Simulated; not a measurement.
# ZnSe (Stilleite): the band gap under zero-point and thermal motion

Aim: by how much do lattice vibrations shift the gap of ZnSe (Stilleite) at 0 K and on heating?

Calculated with an electronic-structure code; DFT LDA, scalar-relativistic, plane waves, PAW.

The experiments to compare with:

“Phonon-based partition of (ZnSe-like) semiconductor mixed crystals on approach to their pressure-induced structural transition” (2020, arxiv:2008.07187) quotes from earlier work for ZnSe, zincblende (pure ZnSe, earlier work): Raman mode (TO) about 207 cm⁻¹ [Literature Raman frequency quoted as a normalising parameter in the cross-section model].

## Step 1: Starting point

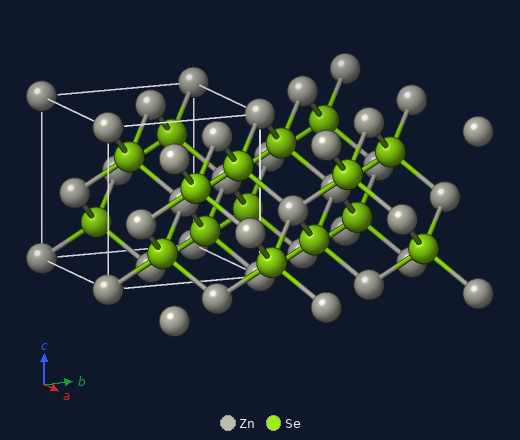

Start, viewed slightly off an axis; zinc light grey, selenium green. 2×2×1 cells are drawn. This picture shows the conventional cell, with its axes. Bonds to atoms that aren't drawn are left out. Some periodic images of atoms are drawn too.

As a file:

```cif
data_structure
_symmetry_space_group_name_H-M 'P 1'
_symmetry_Int_Tables_number 1
_cell_length_a 4.0076
_cell_length_b 4.0076
_cell_length_c 4.0076
_cell_angle_alpha 60.000
_cell_angle_beta 60.000
_cell_angle_gamma 60.000
_cell_volume 45.51
loop_
_atom_site_label
_atom_site_type_symbol
_atom_site_fract_x
_atom_site_fract_y
_atom_site_fract_z
_atom_site_occupancy
Zn1 Zn 0.00000 0.00000 0.00000 1
Se2 Se 0.75000 0.75000 0.75000 1
```

## Step 2: Run at the given cell

The cell keeps its given size, so that the results do not carry the functional's error in volume. Symmetry or small forces leave the ions in place.

The input, input.yaml:

```yaml
crystal:
  lattice:
    - [0.0, 2.8338, 2.8338]
    - [2.8338, 0.0, 2.8338]
    - [2.8338, 2.8338, 0.0]
  atoms:
    - { symbol: Zn, position: [0.0, 0.0, 0.0] }
    - { symbol: Se, position: [0.75, 0.75, 0.75] }
kpoints:
  mp_grid: { grid: [8, 8, 8] }
hamiltonian:
  xc: lda
scf:
  occupations: { method: gaussian, width: 0.02 }
output:
  forces: true
  stress: true
  eigenvalues: true
  populations: true
```

Run with:

```
dft run input.yaml --threads 8 --pin off --max-ram 16384MiB --backend cpu --events-out ev --progress --plain --runs-dir out
```

Numbers of over 12 decimals in the logs are rounded to 6 here.

Log:

```text
Engine: dft, aarch64-unknown-linux-gnu
Pseudopotentials: kind: paw
Pseudopotential: Zn, paw, valence charge 12, recommended cutoff 420 eV (normal), Zn.paw
Pseudopotential: Se, paw, valence charge 16, recommended cutoff 420 eV (normal), Se.paw
Functional definition: SPW92
  exchange = slater_x
  correlation = pw_c
Crystal: 2 atoms, lattice volume = 45.513 Å³
Basis set: ecut = 420 eV, 893 PW (Γ)
Bands: 18, of which v1, the nominal top of the filled ones, is band 14 counted from 1 (13 counted from 0)
Symmetry: 24 space group operations
Space group: F-43m (ITA 216), of the structure as read, at distance tolerance 3.6e-5 Å
k-points: 29 of 512 (time reversal used)
Non-local potential: Zn, projectors of the file, l = 0: 2, l = 1: 2, l = 2: 3, l = 3: 1
Non-local potential: Se, projectors of the file, l = 0: 2, l = 1: 2, l = 2: 3, l = 3: 1
PAW form: soft (Blöchl's): semilocal exchange-correlation on the pseudo side does not see the compensation charge
PAW frozen core: Zn, regenerated for the run's functional, and the local potential with it (the file was generated under x = pbe(κ = 0.804, μ = 0.219515), c = pbe(β = 0.066725))
PAW frozen core: Se, regenerated for the run's functional, and the local potential with it (the file was generated under x = pbe(κ = 0.804, μ = 0.219515), c = pbe(β = 0.066725))
PAW one-centre angular grid: Zn, 590 points (default); XC on 64 Gauss nodes
PAW one-centre angular grid: Se, 590 points (default); XC on 64 Gauss nodes
Initial density: superposition of atomic densities (neutral atoms: chi_scale 0, normalization atom), corrected by the library's trained network
Initial wavefunctions: pseudopotential atomic-orbital guess
Functional: x = slater, c = lda
SCF iter   1: F=—  HF=-8630.826463 eV  |F-HF|=—  |Δ(HF+E_count)|=         —  Δρ=5.35e-3  dr2=7.94e-3  ethr=1.77e-3  ⟨swp⟩=6.0  Hψ=2677  notcnv=0
preconditioner: auto → none  [insulator: Δε(μ)=0.994 eV  Ē_g=11.850 eV  σ=0.020 eV  W_gap=1.00  n_scr=14 (ndim 8)  ℏωp=23.4 eV  f_vac=0.121  D(μ)=0.00/eV (n_scr^D=0)  ε∞_Penn≈4.9]
SCF iter   2: F=—  HF=-8630.824059 eV  |F-HF|=—  |Δ(HF+E_count)|=   2.40e-3  Δρ=2.04e-3  dr2=8.91e-4  ethr=2.83e-5  ⟨swp⟩=2.0  Hψ=1102  notcnv=0
SCF iter   3: F=—  HF=-8630.823964 eV  |F-HF|=—  |Δ(HF+E_count)|=   9.52e-5  Δρ=1.36e-3  dr2=3.68e-4  ethr=3.18e-6  ⟨swp⟩=2.0  Hψ=859  notcnv=0
SCF iter   4: F=—  HF=-8630.823878 eV  |F-HF|=—  |Δ(HF+E_count)|=   8.60e-5  Δρ=2.83e-4  dr2=3.47e-5  ethr=1.32e-6  ⟨swp⟩=2.0  Hψ=764  notcnv=0
SCF iter   5: F=—  HF=-8630.823861 eV  |F-HF|=—  |Δ(HF+E_count)|=   1.70e-5  Δρ=1.99e-5  dr2=2.04e-7  ethr=1.24e-7  ⟨swp⟩=2.0  Hψ=754  notcnv=0
SCF iter   6: F=-8630.823861 eV  HF=-8630.823861 eV  |F-HF|=5.63e-9  |Δ(HF+E_count)|=   5.37e-8  Δρ=4.18e-6  dr2=4.65e-9  ethr=3.57e-10  ⟨swp⟩=5.0  Hψ=2296  notcnv=0
SCF 1 converged in 6 iterations: F = -8630.823861 eV  dr2 = 4.65e-9
  greatest PAW one-centre occupation: 1.000 electrons in one spin orbital (limit 2), on the Se atom at site 1 (counted from 0), in its partial waves of l = 2
SCF converged after 6 iterations
Free energy (F): -8630.823861 eV
Harris-Foulkes:  -8630.823861 eV  (|F-HF|=5.63e-9)
Internal energy: -8630.823861 eV  (E = F + TS)
E sigma→0 (E₀):  -8630.823861 eV
Fermi energy:    6.969911 eV
--- Per-component energies (eV) ---
  E_band       = -394.139658
  E_kinetic    = 250.781311
  E_local      = -4403.702145  (includes V_loc(G=0)·N_el)
  E_nonlocal   = 27.811625
  E_hartree    = 2033.934441
  E_xc         = -238.921473
  E_vxc        = -151.798083  (∫ρ·V_xc dr)
  E_paw        = -3583.558381  (= ΣΔE_a)
  E_vpaw       = -185.104044  (= ΣTr[D̂ρ^β])
  E_aug_tail   = -0.000897  (compensation charges beyond the density's cutoff)
  E_ewald      = -2720.942845
  E_core_change = 3.774504  (= ΣΔE_core)
  E_smearing   = -0.000000  (= −TS)
  E_closure    = -0.000000  (closes the sum)
  Σ components = -8630.823861   (vs F -8630.823861, Δ=0.00e0)
--- Forces (eV/Å), atoms counted from 1 ---
  atom   1  Zn    -0.00000000     0.00000000     0.00000000
  atom   2  Se     0.00000000     0.00000000     0.00000000
  max |Σ_I F_I| component: 2.08e-16 eV/Å
--- Stress (GPa, compression-positive) ---
       -3.395217      -0.000000       0.000000
        0.000000      -3.395217       0.000000
       -0.000000       0.000000      -3.395217
  P = ⅓ Tr σ = -3.3952 GPa (-33.952 kbar)
--- Band table (eV; the first three rows and the last of 29) ---
  k-point 0: bands = [... 10 lower, 0.1559, 6.4538, 6.4538, 6.4538, 7.4856, 12.1702, 12.1702, 12.1702]
  k-point 1: bands = [... 10 lower, 0.1545, 5.0707, 6.3003, 6.3003, 8.5333, 12.0802, 12.4244, 12.4244]
  k-point 2: bands = [... 10 lower, 0.1559, 3.3368, 5.9731, 5.9731, 9.0120, 12.8032, 12.8032, 12.8548]
  k-point 28: bands = [... 10 lower, 0.4567, 1.7071, 3.6551, 3.7583, 11.8004, 11.8981, 13.2622, 14.0196]
--- Löwdin populations: 2 sites ---
  site symbol       q [e]
     0     Zn     10.7810
     1     Se     17.0164
  spilling = 0.007238 (of n_electrons = 28.000000)
```

The job ended after 0.58 s (8 threads of Arm Neoverse V2, shared host; peak memory 0.37 GiB; 2.8 s of CPU time).

Numbers from this step:

- free energy: -8630.8239 eV
- pressure: -3.395 GPa
- energy per atom: -4315.4119 eV
- volume per atom: 22.76 Å³/atom
- VBM k: 0, 0, 0
- CBM k: 0, 0, 0
- gap on the ground-state mesh: 1.032 eV
- direct gap on the ground-state mesh: 1.032 eV

At this level the gap is 1.03 eV on the k-mesh of the self-consistent run, which can miss the band edges.

## Step 3: Effective masses

Central differences along 13 directions give the curvature at each extremum. Two step lengths are used, which the caption names.

input.yaml, the sections that differ from step 2:

```yaml
scf:
  occupations: { method: gaussian, width: 0.01 }
  n_extra_bands: 8
output:
  eigenvalues: true
  eigenstates:
    kpoints:
      - [0.0, 0.0, 0.0]
      - [0.0, 0.003608106, 0.003608106]
      - [0.003608106, 0.0, 0.003608106]
      - [0.003608106, 0.003608106, 0.0]
      - [0.002551316, 0.002551316, 0.005102633]
      - [-0.002551316, 0.002551316, 0.0]
      - [0.002551316, 0.005102633, 0.002551316]
      - [-0.002551316, 0.0, 0.002551316]
      [... 98 more points cut here ...]
checkpoint:
  read: start.run
  write: ck
  compress: false
  write_wavefunctions: false
  write_every: 100000
# crystal, kpoints, hamiltonian: as in step 2
```

Log:

```text
[...]
Crystal: 2 atoms, lattice volume = 45.513 Å³
Basis set: ecut = 420 eV, 893 PW (Γ)
Bands: 22, of which v1, the nominal top of the filled ones, is band 14 counted from 1 (13 counted from 0)
Symmetry: 24 space group operations
[...]
k-points: 29 of 512 (time reversal used)
[...]
Stability of the state it starts from, as read at its close in the unpolarized treatment: not read negative (Ritz values of 1 − χ₀K, real part plus size of imaginary part, from 1.0 to 1.7, by its mixing steps under the symmetry group of the SCF that read it)
[...]
iter 1 solved again at ethr=8.24e-8 eV; its pass at ethr=3.10e-3 eV (dr2=2.31e-5 eV) is discarded
SCF iter   1: F=—  HF=-8630.823861 eV  |F-HF|=—  |Δ(HF+E_count)|=         —  Δρ=4.19e-6  dr2=4.42e-9  ethr=8.24e-8  ⟨swp⟩=3.0  Hψ=4889  notcnv=0
eigensolver tolerance schedule: the retry pair's looser diagonalisation over-reported the residual by 5220.32 of it (diagonalisation noise at 0.16 of the residual, at the tolerance the schedule requests for it); recorded, not acted on — ethr = c·dr2/N_el stays at c = 1.0e-1
[...]
SCF iter   2: F=-8630.823861 eV  HF=-8630.823861 eV  |F-HF|=1.46e-10  |Δ(HF+E_count)|=   5.00e-9  Δρ=2.13e-6  dr2=8.00e-10  ethr=1.58e-11  ⟨swp⟩=3.5  Hψ=1716  notcnv=0
SCF 1 converged in 2 iterations: F = -8630.823861 eV  dr2 = 8.00e-10
[...]
NSCF: frozen V_eff on 106 k-points
SCF converged after 2 iterations
Free energy (F): -8630.823861 eV
[...]
Internal energy: -8630.823861 eV  (E = F + TS)
E sigma→0 (E₀):  -8630.823861 eV
Fermi energy:    6.969717 eV
[...]
--- Band table (eV; the first three rows and the last of 29) ---
  k-point 0: bands = [... 10 lower, 0.1559, 6.4538, 6.4538, 6.4538, 7.4855, 12.1702, 12.1702, 12.1702, ... 4 higher]
  k-point 1: bands = [... 10 lower, 0.1545, 5.0706, 6.3002, 6.3002, 8.5332, 12.0801, 12.4244, 12.4244, ... 4 higher]
  k-point 2: bands = [... 10 lower, 0.1558, 3.3367, 5.9731, 5.9731, 9.0119, 12.8032, 12.8032, 12.8548, ... 4 higher]
  k-point 28: bands = [... 10 lower, 0.4567, 1.7070, 3.6550, 3.7583, 11.8004, 11.8981, 13.2622, 14.0196, ... 4 higher]
```

It took 1.3 s on 8 threads; peak memory 0.36 GiB.

Numbers from this step:

```
gap                             : 1.032 eV
least direct gap at the extrema : 1.032 eV
```

Principal masses from central differences at 0.008 and 0.03 1/Å; none where several bands meet, where no mass tensor could be fitted or where the gap at the point is too small for a parabola. Band extrema:

```tsv
band	point	k1	k2	k3	valleys in the zone	degeneracy	E - E_VBM (eV)	direct gap there (eV)	m1 (m_e)	m2 (m_e)	m3 (m_e)	DOS mass of one valley (m_e)	conductivity mass (m_e)	non-parabolicity (1/eV)
conduction	Γ	0	0	0	1	1	1.032	1.032	0.0785	0.0785	0.0785	0.0785	0.0785	0.98
valence	Γ	0	0	0	1	3	0	1.032	-	-	-	-	-	-
```

Cartesian directions of the cell. Directional masses, by row:

```tsv
band	point	branch from the edge	offset from the edge (eV)	m along 100 (m_e)	m along 010 (m_e)	m along 001 (m_e)	m along 110 (m_e)	m along 101 (m_e)	m along 011 (m_e)	m along 111 (m_e)
conduction	Γ	1	0	0.0785	0.0785	0.0785	0.0785	0.0785	0.0785	0.0785
valence	Γ	1	0	0.592	0.592	0.592	3.24	3.24	3.24	1.3
valence	Γ	2	0	0.592	0.592	0.592	0.592	0.592	0.592	1.3
valence	Γ	3	0	0.0818	0.0818	0.0818	0.0736	0.0736	0.0736	0.0712
```

The band alignment (eV, zero at the valence-band maximum):

```tsv
	energy (eV)
conduction Γ	1.03
valence Γ	0.00
valence Γ	0.00
valence Γ	0.00
```

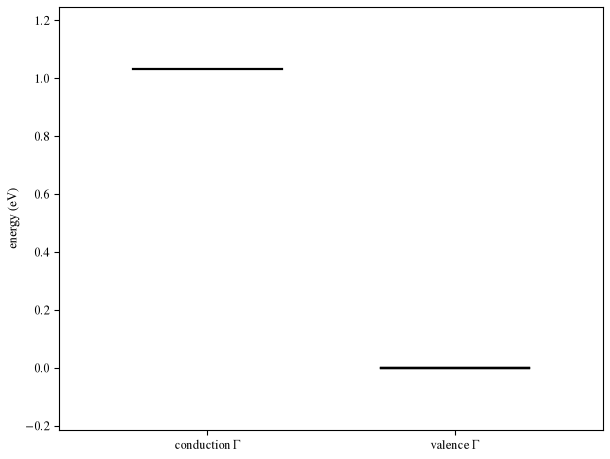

Band alignment.

The refined gap is 1.032 eV, within a few meV of the value on the ground-state mesh. The valence top is threefold here, which spin–orbit coupling would split.

## Step 4: Zone-centre phonons and dielectric response

The response to fields and displacements at Γ gives ε∞, the Born charges and the optical modes.

input.yaml, the sections that differ from step 3:

```yaml
scf:
  occupations: { method: fixed }
output:
  eigenvalues: true
phonons:
  method: dfpt
  dielectric: true
  rigid_motions: translations
# crystal, kpoints, hamiltonian: as in step 3
# checkpoint: removed
```

Log:

```text
[...]
Crystal: 2 atoms, lattice volume = 45.513 Å³
Basis set: ecut = 420 eV, 893 PW (Γ), exchange–correlation on 54×54×54 points (8 copies of the dense FFT grid, shifted against one another)
Bands: 18, of which v1, the nominal top of the filled ones, is band 14 counted from 1 (13 counted from 0)
Symmetry: 24 space group operations
k-points: 95 of 512 (irreducible under 4 space group operations, time reversal used)
[...]
SCF iter   1: F=—  HF=-8630.826469 eV  |F-HF|=—  |Δ(HF+E_count)|=         —  Δρ=5.35e-3  dr2=7.95e-3  ethr=1.77e-3  ⟨swp⟩=5.0  Hψ=7849  notcnv=0  defer=177
[...]
SCF iter   8: F=-8630.823861 eV  HF=-8630.823861 eV  |F-HF|=5.46e-12  |Δ(HF+E_count)|=  8.91e-11  Δρ=1.44e-7  dr2=7.13e-12  ethr=1.00e-12  ⟨swp⟩=6.1  Hψ=8633  notcnv=0
SCF 1 converged in 8 iterations: F = -8630.823861 eV  dr2 = 7.13e-12
[...]
DFPT response loops at Γ: preconditioner auto → none (the input reference at scf.mixing.eps_inf says where Resta's filter doesn't serve); β = 0.50; Broyden in place of MSR1
── the response to a field inside a basis, on 10×10×10 k-points: an SCF that follows is theirs, and a resumed run solves both again ──
Bands: 15, of which v1, the nominal top of the filled ones, is band 14 counted from 1 (13 counted from 0)
k-points: 110
[...]
Eigensolver: Dense (110 Hₖ)
SCF iter   1: F=—  HF=-8630.823269 eV  |F-HF|=—  |Δ(HF+E_count)|=         —  Δρ=1.03e-4  dr2=2.84e-6  ethr=1.00e-1
[...]
SCF iter   4: F=-8630.823266 eV  HF=-8630.823266 eV  |F-HF|=6.83e-8  |Δ(HF+E_count)|=   1.63e-7  Δρ=1.47e-5  dr2=5.98e-8  ethr=6.58e-10
SCF 1 converged in 4 iterations: F = -8630.823266 eV  dr2 = 5.98e-8
[...]
WARN: field response: ε∞ stands inside a basis, on 10×10×10 points; the force constants stand on the 8×8×8 k-mesh, whose period is 10.26 times the interband length at k = (0.0000, 0.0000, 0.0000), direct gap 1.032 eV, under 14: take them and everything formed from them as unconverged, and compare with a denser kpoints.mp_grid
SCF converged after 8 iterations
Free energy (F): -8630.823861 eV
[...]
Internal energy: -8630.823861 eV  (E = F + TS)
E sigma→0 (E₀):  -8630.823861 eV
Fermi energy:    6.453791 eV
[...]
--- Band table (eV; the first three rows and the last of 95) ---
  k-point 0: bands = [... 10 lower, 0.1559, 6.4538, 6.4538, 6.4538, 7.4855, 12.1702, 12.1702, 12.1702]
  k-point 1: bands = [... 10 lower, 0.1545, 5.0706, 6.3002, 6.3002, 8.5332, 12.0801, 12.4244, 12.4244]
  k-point 2: bands = [... 10 lower, 0.1558, 3.3367, 5.9731, 5.9731, 9.0119, 12.8032, 12.8032, 12.8548]
  k-point 94: bands = [... 10 lower, 0.4567, 1.7070, 3.6550, 3.7583, 11.8004, 11.8981, 13.2621, 14.0196]
--- Phonons (Γ-DFPT): 2 representative perturbations + reference, on 95 of 512 k-points (Σ response iterations 6) ---
  k mesh reduced under 4 symmetry operations, with k and −k counted as one. Each operation leaves every solved perturbation unchanged. A smaller set is not considered because the run solves the response to a homogeneous field
  ASR residual: 6.644e-5 → 0.000e0 eV/Å²; symmetrization residual: 5.175e-6 eV/Å²
  ASR residual per site (eV/Å²): 2.38e-5 6.64e-5
  Γ frequencies (cm⁻¹): 0.00 0.00 0.00 198.56 198.56 198.56
  ε∞ (high-frequency dielectric tensor):
        7.712492     0.000000    -0.000000
        0.000000     7.712492     0.000000
       -0.000000     0.000000     7.712492
  ε⁰ (static dielectric tensor: ions relaxed, cell fixed):
       10.958894     0.000000    -0.000000
        0.000000    10.958894    -0.000000
       -0.000000    -0.000000    10.958894
  ε⁰ − ε∞ (ionic part):
        3.246402     0.000000     0.000000
        0.000000     3.246402    -0.000000
        0.000000    -0.000000     3.246402
  softest optical mode at Γ: 198.56 cm⁻¹; the repairs (sum rule, projections) moved no ω² at Γ by more than (0.60 cm⁻¹)²
  Born effective charges Z* (e; rows j = field, columns β = displacement):
    site 0:
         2.05780   -0.00000   -0.00000
         0.00000    2.05780    0.00000
         0.00000    0.00000    2.05780
    site 1:
        -2.05780    0.00000    0.00000
        -0.00000   -2.05780   -0.00000
        -0.00000   -0.00000   -2.05780
  Z* charge neutrality: 3.129e-4 e pre-enforcement
  solved inside a basis spanned on kpoints, on 10×10×10 k-points transformed towards the longest dipole: ε∞ is read to err by 2.1e-2, Z* by 1.7e-2 e (field_mesh: kpoints solves on kpoints); Z* is corrected for what the basis lacks
  optical modes at Γ without the LO–TO term, one row a degenerate level:
      ω (cm⁻¹)  modes    IR ((D/Å)²/amu)
        198.56      3             8.1940
  optical modes at Γ + LO–TO along q̂ = [1.0000, 0.0000, 0.0000]:
      ω (cm⁻¹)  modes    IR ((D/Å)²/amu)
        198.56      2             5.4627
        236.69      1             2.7313
  optical modes at Γ + LO–TO along q̂ = [0.0000, 1.0000, 0.0000]:
      ω (cm⁻¹)  modes    IR ((D/Å)²/amu)
        198.56      2             5.4627
        236.69      1             2.7313
  optical modes at Γ + LO–TO along q̂ = [0.0000, 0.0000, 1.0000]:
      ω (cm⁻¹)  modes    IR ((D/Å)²/amu)
        198.56      2             5.4627
        236.69      1             2.7313
```

It took 12 s on 8 threads; peak memory 0.76 GiB; 75 s of CPU time.

This step gave:

- Γ frequencies: 0, 0, 0, 198.6, 198.6, 198.6 cm⁻¹ (negative: imaginary), no LO-TO term
- point group: -43m

ε∞:

```
7.71 0.00 0.00
0.00 7.71 0.00
0.00 0.00 7.71
```

ε₀ (ions relaxed, fixed cell):

```
10.96  0.00  0.00
 0.00 10.96  0.00
 0.00  0.00 10.96
```

Born charge (rows field, columns displacement) (e), principal values of the symmetric part by kind of site:

```tsv
atom	atoms with these values	low	middle	high	mean
Zn1	1	2.06	2.06	2.06	2.06
Se2	1	-2.06	-2.06	-2.06	-2.06
```

In full for Se2:

```
-2.06  0.00  0.00
 0.00 -2.06  0.00
 0.00  0.00 -2.06
```

Transverse modes. Infrared lines, with heights relative to the strongest:

```tsv
position (cm⁻¹)	label	IR intensity ((D/A)^2/amu), degenerate modes summed, relative
199	T2	100
```

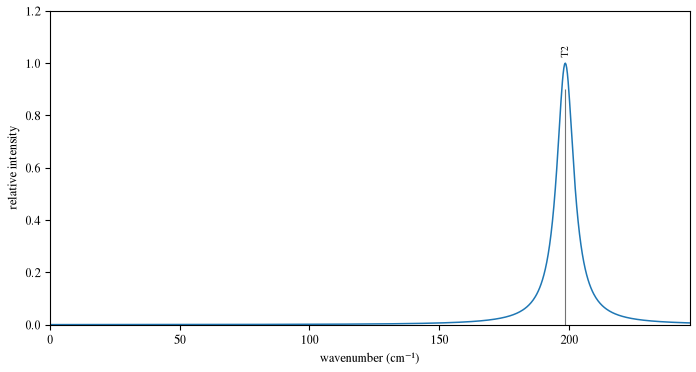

The infrared spectrum, broadened with Lorentzians of width 8 cm⁻¹; bars mark the lines.

No LO-TO term; unit eigenvectors of the mass-weighted matrix. The modes at Γ (shares of kinetic energy by element, %):

```tsv
mode	frequency (cm⁻¹)	symmetry	Zn %	Se %
1	0.0	T2	45	55
2	0.0	T2	45	55
3	0.0	T2	45	55
4	198.6	T2	55	45
5	198.6	T2	55	45
6	198.6	T2	55	45
```

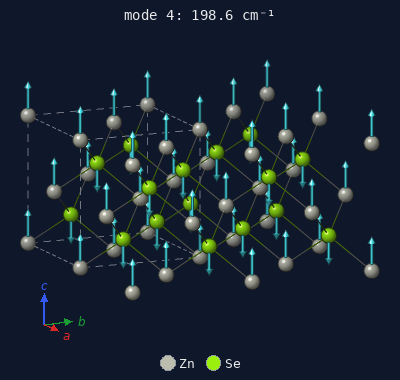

Displacement patterns of mode 4 at Γ; arrows are exaggerated. Bonds to atoms that aren't drawn are left out. 2×2×1 conventional cells are drawn. Some periodic images of atoms are drawn too.

The ions raise the dielectric constant from 7.71 to 11.0, as means over the axes. At Γ itself the modes leave out the LO-TO term; with it the longitudinal polar modes lie above their transverse partners. The program warns that the force constants are not converged on this k-mesh, which bears on the modes and on the static constant.

## Step 5: The crystal at rest, 2 atoms

The undisplaced cell with the same mesh and settings, so that errors cancel in the differences.

input.yaml, the sections that differ from step 4:

```yaml
scf:
  occupations: { method: gaussian, width: 0.01 }
  n_extra_bands: 8
output:
  eigenvalues: true
  eigenstates: { kpoints: [[0.0, 0.0, 0.0], [0.0, 0.0, 0.0]] }
checkpoint:
  read: start.run
  write: ck
  compress: false
  write_wavefunctions: false
  write_every: 100000
# crystal, kpoints, hamiltonian: as in step 4
# phonons: removed
```

Log:

```text
[...]
Crystal: 2 atoms, lattice volume = 45.513 Å³
Basis set: ecut = 420 eV, 893 PW (Γ)
Bands: 22, of which v1, the nominal top of the filled ones, is band 14 counted from 1 (13 counted from 0)
Symmetry: 24 space group operations
[...]
k-points: 29 of 512 (time reversal used)
[...]
SCF iter   2: F=-8630.823861 eV  HF=-8630.823861 eV  |F-HF|=1.46e-10  |Δ(HF+E_count)|=   5.00e-9  Δρ=2.13e-6  dr2=8.00e-10  ethr=1.58e-11  ⟨swp⟩=3.5  Hψ=1716  notcnv=0
SCF 1 converged in 2 iterations: F = -8630.823861 eV  dr2 = 8.00e-10
[...]
SCF converged after 2 iterations
Free energy (F): -8630.823861 eV
[...]
Internal energy: -8630.823861 eV  (E = F + TS)
E sigma→0 (E₀):  -8630.823861 eV
Fermi energy:    6.969717 eV
[...]
--- Band table (eV; the first three rows and the last of 29) ---
  k-point 0: bands = [... 10 lower, 0.1559, 6.4538, 6.4538, 6.4538, 7.4855, 12.1702, 12.1702, 12.1702, ... 4 higher]
  k-point 1: bands = [... 10 lower, 0.1545, 5.0706, 6.3002, 6.3002, 8.5332, 12.0801, 12.4244, 12.4244, ... 4 higher]
  k-point 2: bands = [... 10 lower, 0.1558, 3.3367, 5.9731, 5.9731, 9.0119, 12.8032, 12.8032, 12.8548, ... 4 higher]
  k-point 28: bands = [... 10 lower, 0.4567, 1.7070, 3.6550, 3.7583, 11.8004, 11.8981, 13.2622, 14.0196, ... 4 higher]
```

Wall time 0.61 s (8 threads); peak memory 0.35 GiB; 2.6 s of CPU time.

From the run's Fermi level; bands 1 to 14 are filled. Levels at the listed points:

```tsv
k1	k2	k3	band 12 (eV)	band 13 (eV)	band 14 (eV)	band 15 (eV)	band 16 (eV)	band 17 (eV)
0	0	0	-0.5159	-0.5159	-0.5159	0.5158	5.2	5.2
0	0	0	-0.5159	-0.5159	-0.5159	0.5158	5.2	5.2
```

(Continued in part 2 of 4.)

[Launcher and loader lines and one remark on files are left out of these logs.]

[Logs are printed without paths, hosts, clocks, repeated set-up lines and the standing remarks that a program may print on its own settings, such as how far it seeks lower states.]

[Hosts, paths, dates, database ids (printed as entryN), source tags and the programs' standing remarks are cut or masked in the printed files.]
